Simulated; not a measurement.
# Mg2NCl: energies, forces and stress near the listed structure, part 2 of 2

A set of self-consistent runs on Mg2NCl under random distortions, further strains and shifts, distortions that keep the symmetry, other functionals, to map its energy surface near the listed cell.

DFT PBEsol, scalar-relativistic, plane waves, PAW.

### 8 A random distortion, cell strained

What differs from the listed cell: strain xx, yy, zz, yz, xz, xy = +1.3, +2.1, +0.2, -0.1, -1.0, +0.5 %; atoms moved by 0.25 Å root mean square, at most 0.40 Å.

Contents of input.yaml:

```yaml
crystal:
  lattice:
    - [1.6269574668, 0.9840211068, 5.9988502857]
    - [-1.7374866708, 0.9675140807, 6.032063618]
    - [-0.069560106, -1.9618002783, 6.0170964765]
  atoms:
    - { symbol: Mg, position: [0.1628524578, 0.354666996, 0.1845721852] }
    - { symbol: Mg, position: [0.8124096025, 0.7545593398, 0.7695919074] }
    - { symbol: "N", position: [0.5376850937, 0.4373157611, 0.5092936045] }
    - { symbol: Cl, position: [-0.012947154, -0.0465420968, 0.036542303] }
basis:
  ecutwfc: 420
kpoints:
  mp_grid: { grid: [9, 9, 9] }
hamiltonian:
  xc: pbesol
scf:
  occupations: { method: gaussian, width: 0.02 }
output:
  forces: true
  stress: true
  eigenvalues: true
```

The run is started by

```sh
$ dft run input.yaml --threads 1 --pin off --max-ram 1331MiB --backend cpu --events-out ev --progress --plain --runs-dir out
```

The program printed, shortened:

```text
Warning: RAYON_NUM_THREADS=1 ignored (pool sized by the plan → 1); use --threads N
[...]
Pseudopotentials: kind: paw
Pseudopotential: Mg, paw, valence charge 10, recommended cutoff 420 eV (normal), Mg.paw
Pseudopotential: N, paw, valence charge 5, recommended cutoff 420 eV (normal), N.paw
Pseudopotential: Cl, paw, valence charge 7, recommended cutoff 420 eV (normal), Cl.paw
Functional definition: PBEsol
[...]
Crystal: 4 atoms, lattice volume = 59.451 Å³
Basis set: ecut = 420 eV, 1179 PW (Γ), FFT grids on a1−a2, a2−a3, a1, exchange–correlation on 48×48×90 points (8 copies of the dense FFT grid, shifted against one another)
Bands: 20, of which v1, the nominal top of the filled ones, is band 16 counted from 1 (15 counted from 0)
Symmetry: 1 space group operations
Space group: P1 (ITA 1), of the structure as read, at distance tolerance 3.9e-5 Å
k-points: 365 of 729 (time reversal used)
[...]
SCF iter   6: F=-5267.523924 eV  HF=-5267.523924 eV  |F-HF|=1.25e-8  |Δ(HF+E_count)|=   4.36e-7  Δρ=7.63e-6  dr2=1.65e-8  ethr=3.13e-10  ⟨swp⟩=5.5  Hψ=32324  notcnv=0
[...]
SCF converged after 6 iterations
Free energy (F): -5267.523924 eV
[...]
E sigma→0 (E₀):  -5267.523924 eV
Fermi energy:    8.225200 eV
[...]
--- Forces (eV/Å), atoms counted from 1 ---
  atom   1  Mg     1.55402466    -0.51348993    -2.18625549
  atom   2  Mg    -0.02380058    -0.10707204     0.60965877
  atom   3  N     -0.73226316     0.16254783     0.43882954
  atom   4  Cl    -0.79793376     0.45799189     1.13785259
[...]
--- Stress (GPa, compression-positive) ---
        0.980467      -6.060750      -1.013104
       -6.060750      -5.657341       2.244137
       -1.013102       2.244136       1.552866
  P = ⅓ Tr σ = -1.0413 GPa (-10.413 kbar)
--- Band table (eV; the first three rows and the last of 365) ---
  k-point 0: bands = ["-67.4198", "-66.7113", "-34.4094", "-34.3744", "-34.2984", "-33.7301", "-33.6141", "-33.6000", "-10.0936", "-5.1936", "0.4251", "3.6791", "3.8584", "6.0351", "7.1464", "7.6117", "8.8377", "11.5205", "14.4974", "15.1813"]
[...]
```

It took 58 s on 1 thread of an x86-64 CPU, shared host; peak memory 0.67 GiB.

### 9 A distortion that keeps the symmetry

The change: strain xx, yy, zz, yz, xz, xy = -2.2, -2.2, -3.7, +0.0, +0.0, +0.0 %; atoms moved by 0.06 Å root mean square, at most 0.08 Å.

Contents of input.yaml:

```yaml
crystal:
  lattice:
    - [1.6233680439, 0.9372519771, 5.7781054816]
    - [-1.6233680439, 0.9372519771, 5.7781054816]
    - [0.0, -1.8745039543, 5.7781054816]
  atoms:
    - { symbol: Mg, position: [0.2181032926, 0.2181032926, 0.2181032926] }
    - { symbol: Mg, position: [0.7818967074, 0.7818967074, 0.7818967074] }
    - { symbol: "N", position: [0.5, 0.5, 0.5] }
    - { symbol: Cl, position: [0.0, 0.0, 0.0] }
basis:
  ecutwfc: 420
kpoints:
  mp_grid: { grid: [9, 9, 9] }
hamiltonian:
  xc: pbesol
scf:
  occupations: { method: gaussian, width: 0.02 }
output:
  forces: true
  stress: true
  eigenvalues: true
  write_density: true
  write_potential: true
  elf: true
  volumetric_format: npy
```

The run is started by

```sh
$ dft run input.yaml --threads 1 --pin off --max-ram 1331MiB --backend cpu --events-out ev --progress --plain --runs-dir out
```

The program printed:

```text
Warning: RAYON_NUM_THREADS=1 ignored (pool sized by the plan → 1); use --threads N
basis.fft_grid_basis auto: the FFT boxes are laid along the combinations [[1, -1, 0], [0, 1, 0], [0, -1, 1]] of the cell's own vectors, 3.247, 6.075 and 3.247 Å long. The dense box has 24×45×24 points. Along the cell's own vectors, as sized, it would have 45×45×45, 3.52 times as many. Of the 12 symmetry operations that the crystal satisfies within crystal.symmetry.tolerance (time reversal apart; of a slab, those that keep its plane) the dense box along the cell's own vectors carries 12, and the one as laid loses 8 of those. basis.fft_grid_basis: typed keeps the cell's own vectors: state it where this run's energies or levels are differenced outside the engine with another run's, or held beside a run that keeps those vectors. Those combinations have planes normal to reciprocal vector 3, as the cell's own vectors have. Each planar average written beside output.write_density, output.write_potential has a row for each plane of the box: 24. The volumetric files lie along those combinations, not along the cell's own vectors: a cube or XSF file states them, and fields.json those of NumPy files.
Engine: dft, x86_64-unknown-linux-gnu
Pseudopotentials: kind: paw
Pseudopotential: Mg, paw, valence charge 10, recommended cutoff 420 eV (normal), Mg.paw
Pseudopotential: N, paw, valence charge 5, recommended cutoff 420 eV (normal), N.paw
Pseudopotential: Cl, paw, valence charge 7, recommended cutoff 420 eV (normal), Cl.paw
Functional definition: PBEsol
  exchange = pbesol_x
  correlation = pbesol_c
Crystal: 4 atoms, lattice volume = 52.748 Å³
Basis set: ecut = 420 eV, 1051 PW (Γ), FFT grids on a1−a2, a2, −a2+a3, exchange–correlation on 48×90×48 points (8 copies of the dense FFT grid, shifted against one another)
Bands: 20, of which v1, the nominal top of the filled ones, is band 16 counted from 1 (15 counted from 0)
Symmetry: 12 space group operations
Space group: R-3m (ITA 166), of the structure as read, at distance tolerance 3.8e-5 Å
k-points: 85 of 729
Non-local potential: Mg, projectors of the file, l = 0: 3, l = 1: 2, l = 2: 1
Non-local potential: N, projectors of the file, l = 0: 2, l = 1: 2, l = 2: 1
Non-local potential: Cl, projectors of the file, l = 0: 2, l = 1: 2, l = 2: 2
PAW form: soft (Blöchl's): semilocal exchange-correlation on the pseudo side does not see the compensation charge
PAW frozen core: Mg, regenerated for the run's functional, and the local potential with it (the file was generated under x = pbe(κ = 0.804, μ = 0.2195149727645171), c = pbe(β = 0.06672455060314922))
PAW frozen core: N, regenerated for the run's functional, and the local potential with it (the file was generated under x = pbe(κ = 0.804, μ = 0.2195149727645171), c = pbe(β = 0.06672455060314922))
PAW frozen core: Cl, regenerated for the run's functional, and the local potential with it (the file was generated under x = pbe(κ = 0.804, μ = 0.2195149727645171), c = pbe(β = 0.06672455060314922))
PAW one-centre angular grid: Mg, 110 points (default); XC on 64 Gauss nodes
PAW one-centre angular grid: N, 110 points (default); XC on 64 Gauss nodes
PAW one-centre angular grid: Cl, 110 points (default); XC on 64 Gauss nodes
Initial density: superposition of atomic densities (neutral atoms: chi_scale 0, normalization atom), corrected by the library's trained network
Initial wavefunctions: pseudopotential atomic-orbital guess
Functional: x = pbesol(κ = 0.804, μ = 0.12345679012345678), c = pbesol(β = 0.046)
SCF iter   1: F=—  HF=-5268.019627 eV  |F-HF|=—  |Δ(HF+E_count)|=         —  Δρ=7.03e-3  dr2=2.89e-2  ethr=1.77e-3  ⟨swp⟩=6.2  Hψ=8145  notcnv=0
preconditioner: auto → none  [insulator: Δε(μ)=3.324 eV  Ē_g=12.149 eV  σ=0.020 eV  W_gap=1.00  n_scr=16 (ndim 8)  ℏωp=20.5 eV  f_vac=0.000  D(μ)=0.00/eV (n_scr^D=0)  ε∞_Penn≈3.8]
SCF iter   2: F=—  HF=-5268.009375 eV  |F-HF|=—  |Δ(HF+E_count)|=   1.03e-2  Δρ=1.61e-3  dr2=1.37e-3  ethr=9.02e-5  ⟨swp⟩=2.0  Hψ=3108  notcnv=0
SCF iter   3: F=—  HF=-5268.008963 eV  |F-HF|=—  |Δ(HF+E_count)|=   4.12e-4  Δρ=4.52e-4  dr2=5.96e-5  ethr=4.29e-6  ⟨swp⟩=2.3  Hψ=2852  notcnv=0
SCF iter   4: F=—  HF=-5268.008962 eV  |F-HF|=—  |Δ(HF+E_count)|=   8.06e-7  Δρ=7.61e-5  dr2=1.66e-6  ethr=1.86e-7  ⟨swp⟩=2.4  Hψ=2362  notcnv=0
iter 5 did not close the SCF: its close was put off for the readings that it lacked (scf_convergence_deferred on its scf_iter line)
SCF iter   5: F=-5268.008962 eV  HF=-5268.008962 eV  |F-HF|=1.95e-9  |Δ(HF+E_count)|=   4.74e-7  Δρ=9.24e-6  dr2=2.53e-8  ethr=5.20e-9  ⟨swp⟩=2.0  Hψ=2124  notcnv=0
SCF iter   6: F=-5268.008962 eV  HF=-5268.008962 eV  |F-HF|=1.12e-10  |Δ(HF+E_count)|=   9.05e-9  Δρ=1.64e-6  dr2=6.73e-10  ethr=7.91e-11  ⟨swp⟩=5.3  Hψ=9939  notcnv=0
SCF 1 converged in 6 iterations: F = -5268.008962 eV  dr2 = 6.73e-10
SCF converged after 6 iterations
Free energy (F): -5268.008962 eV
Harris-Foulkes:  -5268.008962 eV  (|F-HF|=1.12e-10)
Internal energy: -5268.008962 eV  (E = F + TS)
E sigma→0 (E₀):  -5268.008962 eV
Fermi energy:    9.185971 eV
--- Per-component energies (eV) ---
  E_band       = -618.925873
  E_kinetic    = 450.543510
  E_local      = -3574.027230  (includes V_loc(G=0)·N_el)
  E_nonlocal   = 266.139496
  E_hartree    = 1291.315095
  E_xc         = -227.227141
  E_vxc        = -277.659198  (∫ρ·V_xc dr)
  E_paw        = -1325.068447  (= ΣΔE_a)
  E_vpaw       = -66.552882  (= ΣTr[D̂ρ^β])
  E_aug_tail   = 0.000199  (compensation charges beyond the density's cutoff)
  E_ewald      = -2149.908702
  E_core_change = 0.224255  (= ΣΔE_core)
  E_smearing   = -0.000000  (= −TS)
  E_closure    = -0.000000  (closes the sum)
  Σ components = -5268.008962   (vs F -5268.008962, Δ=0.00e0)
--- Forces (eV/Å), atoms counted from 1 ---
  atom   1  Mg    -0.00000000    -0.00000000     2.04083267
  atom   2  Mg     0.00000000     0.00000000    -2.04083267
  atom   3  N     -0.00000000    -0.00000000     0.00000000
  atom   4  Cl     0.00000000     0.00000000    -0.00000000
  max |Σ_I F_I| component: 4.44e-16 eV/Å
--- Stress (GPa, compression-positive) ---
        7.292691       0.000000      -0.000000
        0.000000       7.292691      -0.000000
       -0.000000      -0.000000       9.835770
  P = ⅓ Tr σ = 8.1404 GPa (81.404 kbar)
--- Band table (eV; the first three rows and the last of 85) ---
  k-point 0: bands = ["-65.7166", "-65.6912", "-32.7676", "-32.6635", "-32.6330", "-32.6330", "-32.5930", "-32.5930", "-8.2033", "-5.2201", "1.7711", "6.2990", "6.2990", "7.1089", "7.5104", "7.5104", "10.8615", "13.7933", "17.2894", "17.4365"]
  k-point 1: bands = ["-65.7157", "-65.6917", "-32.7659", "-32.6718", "-32.6353", "-32.6298", "-32.5950", "-32.5922", "-8.0950", "-5.1231", "1.9387", "5.6685", "6.1824", "6.8012", "7.0916", "7.4012", "11.5108", "14.4163", "16.3934", "16.8582"]
  k-point 2: bands = ["-65.7132", "-65.6931", "-32.7611", "-32.6891", "-32.6408", "-32.6266", "-32.5994", "-32.5905", "-7.8026", "-4.8599", "2.4086", "4.3584", "5.5130", "5.9067", "6.9865", "7.1453", "12.6367", "14.5431", "15.6205", "15.8385"]
  k-point 84: bands = ["-65.7157", "-65.6917", "-32.7654", "-32.6723", "-32.6353", "-32.6298", "-32.5950", "-32.5922", "-8.0323", "-5.3065", "2.8974", "5.0670", "5.9718", "6.2034", "6.9464", "7.3671", "13.4906", "14.0642", "15.2729", "16.3616"]
```

Run time: 12 s. Hardware: 1 thread of an x86-64 CPU, shared host; peak memory 0.37 GiB.

Axes a, b and c in the maps are those of this run's conventional cell (a, b, c = 3.247, 3.247, 17.334 Å).

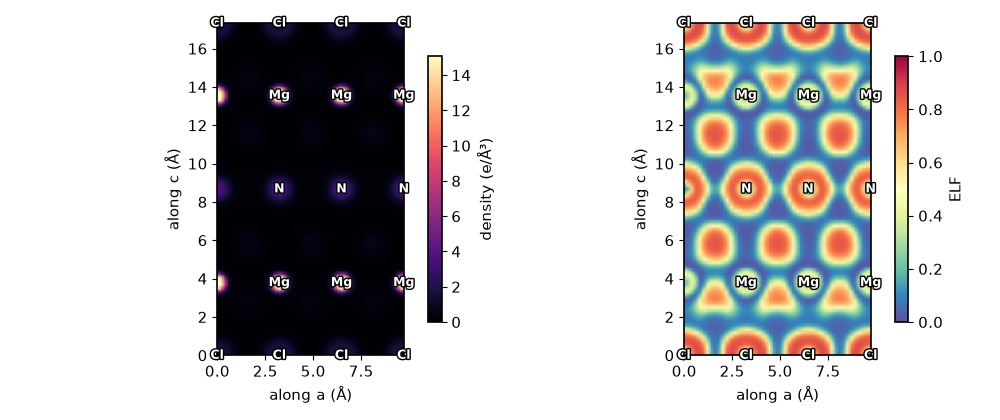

Density (left) and ELF (right) in a lattice plane of the grid's cell (edges 3.25 and 17.33 Å, at 0.000 of the third edge), which holds Mg and N and Cl. Only atoms in the plane are labelled; the density scale stops at 15.07 e/Å³. Both are smooth fields of the valence electrons: close to the nuclei they are not physical.

Outside the cores ELF peaks at 0.88 in the shell around Cl, 0.8 Å from Cl; 0.84 in the shell around N, 0.8 Å from N.

### 10 All points side by side

What follows sums up all 2 parts.

| step | case | energy (meV/atom) | pressure (GPa) | largest force (eV/Å) | gap on the mesh (eV) |
| --- | --- | --- | --- | --- | --- |
| 2 | functional and cell changed: r2SCAN | n/a | -3.5 | 0.16 | 2.83 |
| 4 | a distortion of lower symmetry | +0.0 | 13.3 | 2.87 | 3.63 |
| 8 | a random distortion, cell strained | +40.0 | -1.0 | 2.73 | 1.23 |
| 9 | a distortion that keeps the symmetry | -81.2 | 8.1 | 2.04 | 3.35 |

Energies are counted from step 4, with the smearing taken to zero. Other atoms or functionals have another zero of energy (n/a). 

Among the distorted cells of the listed formula and level the largest force, 2.87 eV/Å, comes in step 4, shared by 2 atoms. Among the distorted cells of the listed formula and level the gap runs from 1.23 eV to 3.63 eV.

The gaps are Kohn-Sham values of a semilocal functional, not quasiparticle or optical gaps. Such gaps usually fall short of the measured ones.
